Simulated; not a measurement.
# CH7AsOSi: reading failed and doubtful runs

Aim: try 3 inputs for CH7AsOSi as typed, read how each ends, and find what has to change.

Program: an electronic-structure code, Gaussian basis. Level of theory: the settings change from run to run. These are calculated values, not measurements.

**1. The relaxed structure**

The structure was relaxed beforehand with PBE0-D4 in a triple-zeta def2 set.

SMILES `OC[SiH2][AsH2]`, 11 atoms, charge 0, spin multiplicity 1.

Atoms are counted from 1 here; the program's logs count them from 0.

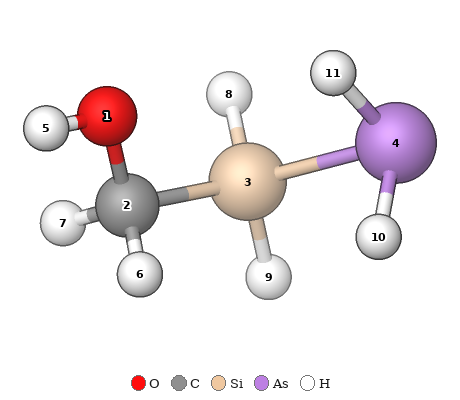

The structure; oxygen red, carbon grey, silicon light orange, arsenic purple, hydrogen white; atoms are numbered from 1 in the order of the file.

Geometry (Å):

```
O    -1.06547    0.99823   -0.98395
C    -0.26604    1.10520    0.18067
Si   -0.04491   -0.61894    0.92580
As    0.95634   -2.17258   -0.54286
H    -1.17420    1.87198   -1.36668
H     0.72631    1.52417   -0.03875
H    -0.73220    1.75326    0.93773
H    -1.36579   -1.16014    1.34317
H     0.81852   -0.48565    2.13231
H     2.09397   -1.20944   -0.86021
H     0.11886   -1.66320   -1.70662
```

**2. Input 1**

in.yaml

```yaml
crystal:
  periodic: [false, false, false]
  atoms:
    - {symbol: O, position_ang: [-1.130360, 1.105184, -0.872161]}
    - {symbol: C, position_ang: [-0.316706, 1.082617, 0.079513]}
    - {symbol: Si, position_ang: [-0.026334, -0.639751, 0.804515]}
    - {symbol: As, position_ang: [0.940959, -2.226446, -0.622242]}
    - {symbol: H, position_ang: [-1.105794, 1.867511, -1.239341]}
    - {symbol: H, position_ang: [0.795700, 1.543335, -0.015774]}
    - {symbol: H, position_ang: [-0.598192, 1.715843, 1.137790]}
    - {symbol: H, position_ang: [-1.336619, -1.118156, 1.370259]}
    - {symbol: H, position_ang: [0.744819, -0.537933, 2.011689]}
    - {symbol: H, position_ang: [2.082919, -1.168159, -0.864209]}
    - {symbol: H, position_ang: [0.102440, -1.678280, -1.646407]}
basis:
  gaussian: {orbitals: x2c-TZVPPall}
magnetization: {spin_polarized: true, initial_magnetization: 2}
hamiltonian: {xc: {name: HF}}
correlation: {method: mp2, frozen_orbitals: {O: 0}}
output: {forces: true}
```

Run with:

```sh
> dft run in.yaml --threads 4 --pin off --events-out ev --progress --plain --max-ram 10444MiB
```

What it wrote:

```text
Functional definition: HF
  name "HF"
  cite "Fock, Z. Phys. 61, 126 (1930) doi:10.1007/BF01340294"
  parent pbe
  exchange = exact_x
  correlation = 0
Error: "frozen_orbitals" has no count for C
```

Run time: 0.05 s. Hardware: 4 threads of Arm Neoverse V2, shared host.

**Diagnosis.** Refused before any calculation. Frozen orbitals are typed for one element alone, and the program wants a count for each. It also asks for charge 0 and multiplicity 3, another species or state than the molecule above. Its coordinates are also moved off the relaxed structure. Fix: leave frozen_orbitals out, or give every element a count that its core really has, and set charge and spin to those of the species named.

**3. Input 2**

in.yaml

```yaml
crystal:
  periodic: [false, false, false]
  atoms:
    - {symbol: O, position_ang: [-0.745829, 0.598939, -0.688764]}
    - {symbol: C, position_ang: [-0.159621, 0.663119, 0.126471]}
    - {symbol: Si, position_ang: [-0.031438, -0.371362, 0.555477]}
    - {symbol: As, position_ang: [0.573801, -1.303545, -0.380004]}
    - {symbol: H, position_ang: [-0.704518, 1.123190, -0.956679]}
    - {symbol: H, position_ang: [0.435787, 1.066918, -0.023251]}
    - {symbol: H, position_ang: [-0.512538, 1.227284, 0.562636]}
    - {symbol: H, position_ang: [-0.956053, -0.812099, 0.940220]}
    - {symbol: H, position_ang: [0.572962, -0.291391, 1.492615]}
    - {symbol: H, position_ang: [1.256384, -0.846611, -0.516123]}
    - {symbol: H, position_ang: [0.071319, -1.164238, -1.023971]}
basis:
  gaussian: {orbitals: STO-3G, nuclear_model: gaussian}
total_charge: 1
magnetization: {spin_polarized: true, initial_magnetization: 1}
hamiltonian: {xc: {name: B3LYP}}
output: {forces: true}
```

Launched as before.

What it wrote, cut to the lines that bear on the results:

```text
Functional definition: B3LYP
  name "B3LYP"
  cite "Stephens, Devlin, Chabalowski & Frisch, J. Phys. Chem. 98, 11623 (1994) doi:10.1021/j100096a001"
  cite "Becke, Phys. Rev. A 38, 3098 (1988) doi:10.1103/PhysRevA.38.3098"
  cite "Lee, Yang & Parr, Phys. Rev. B 37, 785 (1988) doi:10.1103/PhysRevB.37.785"
  cite "Vosko, Wilk & Nusair, Can. J. Phys. 58, 1200 (1980) doi:10.1139/p80-159"
[...]
522 factors; integrals over basis functions are off by at most 5.0e-5 eV
[...]
mean field -70982.55421101 eV, -2608.5607535515 hartree, gradient 1.5e-5 eV, S^2 0.751578; 2 other end points of the search recorded, 0 dependent functions left out
[...]
reference -70982.55437169 eV, -2608.5607594562 hartree; 34, 33 occupied and 10, 11 virtual orbitals, 522 factors
Total energy: -70982.55437169 eV, -2608.5607594562 hartree
Atom 0 at    -0.745829     0.598939    -0.688764 Å, force   -47.148121   -85.778330   -11.737913 eV/Å
Atom 1 at    -0.159621     0.663119     0.126471 Å, force     4.898824    49.498070     6.698354 eV/Å
Atom 2 at    -0.031438    -0.371362     0.555477 Å, force   -12.402644   -39.534939    69.557841 eV/Å
Atom 3 at     0.573801    -1.303545    -0.380004 Å, force    19.228132   -84.772450     9.973276 eV/Å
Atom 4 at    -0.704518     1.123190    -0.956679 Å, force     2.691369    87.578850   -51.138511 eV/Å
Atom 5 at     0.435787     1.066918    -0.023251 Å, force    36.640985    24.105132    -7.136791 eV/Å
Atom 6 at    -0.512538     1.227284     0.562636 Å, force   -11.548264    19.429283    21.329394 eV/Å
Atom 7 at    -0.956053    -0.812099     0.940220 Å, force   -17.218770    -7.117154     7.197531 eV/Å
Atom 8 at     0.572962    -0.291391     1.492615 Å, force     9.659351     1.113496    15.208533 eV/Å
Atom 9 at     1.256384    -0.846611    -0.516123 Å, force    54.931224    30.311377    -9.475679 eV/Å
Atom 10 at     0.071319    -1.164238    -1.023971 Å, force   -39.732087     5.166666   -50.476035 eV/Å
Dipole moment:     0.065343     0.622936    -0.191815 e Å
```

It took 1.3 s on 4 threads of Arm Neoverse V2, shared host.

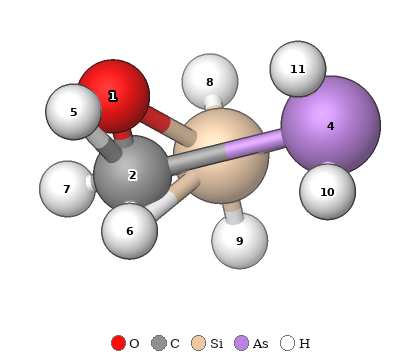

The geometry of this input.

**Diagnosis.** The run converged, but a converged run isn't a right one. The geometry is squeezed well below its size. The shortest distance is 0.59 Å (O1–H5), against 0.96 Å in the relaxed molecule. It also asks for charge 1 and multiplicity 2, another species or state than the molecule above. Its energy is no property of the relaxed molecule. Fix: use the relaxed coordinates, and set charge and spin to those of the species named.

**4. Input 3**

in.yaml

```yaml
crystal:
  periodic: [false, false, false]
  atoms:
    - {symbol: O, position_ang: [-1.065470, 0.998232, -0.983949]}
    - {symbol: C, position_ang: [-0.266035, 1.105198, 0.180673]}
    - {symbol: Si, position_ang: [-0.044912, -0.618937, 0.925795]}
    - {symbol: As, position_ang: [0.956335, -2.172575, -0.542863]}
    - {symbol: H, position_ang: [-1.174197, 1.871983, -1.366685]}
    - {symbol: H, position_ang: [0.726312, 1.524169, -0.038751]}
    - {symbol: H, position_ang: [-0.732196, 1.753262, 0.937727]}
    - {symbol: H, position_ang: [-1.365790, -1.160142, 1.343172]}
    - {symbol: H, position_ang: [0.818517, -0.485651, 2.132307]}
    - {symbol: H, position_ang: [2.093973, -1.209444, -0.860206]}
    - {symbol: H, position_ang: [0.118865, -1.663197, -1.706619]}
basis:
  gaussian: {orbitals: def2-TZVPP, point_charges: [{charge: 1.00, position_ang: [4.699, -0.945, 0.090]}]}
magnetization: {spin_polarized: true, initial_magnetization: 8}
hamiltonian: {xc: {name: rPW86-PBE}}
output: {forces: true}
```

The command is unchanged.

What it wrote, cut to the lines that bear on the results:

```text
Functional definition: rPW86-PBE
  name "rPW86-PBE"
  cite "Murray, Lee & Langreth, J. Chem. Theory Comput. 5, 2754 (2009) doi:10.1021/ct900365q"
  cite "Perdew, Burke & Ernzerhof, Phys. Rev. Lett. 77, 3865 (1996) doi:10.1103/PhysRevLett.77.3865"
  parent pbe
[...]
1405 factors; their error is unknown
[...]
mean field -71931.11250760 eV, -2643.4196279949 hartree, gradient 1.5e-6 eV, S^2 20.006907; 10 other end points of the search recorded, 0 dependent functions left out
[...]
reference -71931.11264353 eV, -2643.4196329903 hartree; 38, 30 occupied and 212, 220 virtual orbitals, 1405 factors
Total energy: -71931.11264353 eV, -2643.4196329903 hartree
Atom 0 at    -1.065470     0.998232    -0.983949 Å, force    -0.044995    -3.210718     0.818350 eV/Å
Atom 1 at    -0.266035     1.105198     0.180673 Å, force     0.272115    -1.601622     1.630101 eV/Å
Atom 2 at    -0.044912    -0.618937     0.925795 Å, force    -0.802779     2.753061     0.740126 eV/Å
Atom 3 at     0.956335    -2.172575    -0.542863 Å, force     0.962536    -7.813669     2.029635 eV/Å
Atom 4 at    -1.174197     1.871983    -1.366685 Å, force    -0.566236     4.046649    -1.979574 eV/Å
Atom 5 at     0.726312     1.524169    -0.038751 Å, force     0.314494     0.963073    -0.609778 eV/Å
Atom 6 at    -0.732196     1.753262     0.937727 Å, force    -0.197800     0.941068    -0.276504 eV/Å
Atom 7 at    -1.365790    -1.160142     1.343172 Å, force    -0.950328    -0.812556     0.800463 eV/Å
Atom 8 at     0.818517    -0.485651     2.132307 Å, force     0.398861     0.050506     1.633923 eV/Å
Atom 9 at     2.093973    -1.209444    -0.860206 Å, force     4.425480     3.074027    -0.208539 eV/Å
Atom 10 at     0.118865    -1.663197    -1.706619 Å, force    -3.037930     1.657153    -4.215042 eV/Å
Dipole moment:    -1.208314     0.612052     0.382827 e Å
```

Run time: 71 s. Hardware: 4 threads of Arm Neoverse V2, shared host; peak memory 1.1 GiB.

Diagnosis: It ended without an error, which proves nothing about the input. The spin is set far too high for this molecule. It asks for 8 unpaired electrons; the ground state has 0. Its energy belongs to an excited spin state, not the ground state. Fix: set initial_magnetization back to that of the ground state, and remove the point charge.

**5. Summary**

| input | level | ended | cause | time |
| --- | --- | --- | --- | --- |
| 1 | MP2/x2c-TZVPPall | refused | frozen orbitals are typed for one element alone, and the program wants a count for each | 0.05 s |
| 2 | B3LYP/STO-3G | converged | the geometry is squeezed well below its size | 1.3 s |
| 3 | rPW86-PBE/def2-TZVPP | converged | the spin is set far too high for this molecule | 71 s |

1 refused, 2 converged. A refusal costs next to no computing time. The dangerous case is the input that converges on a wrong geometry, charge, spin, basis or grid: often only a look at the input shows it.
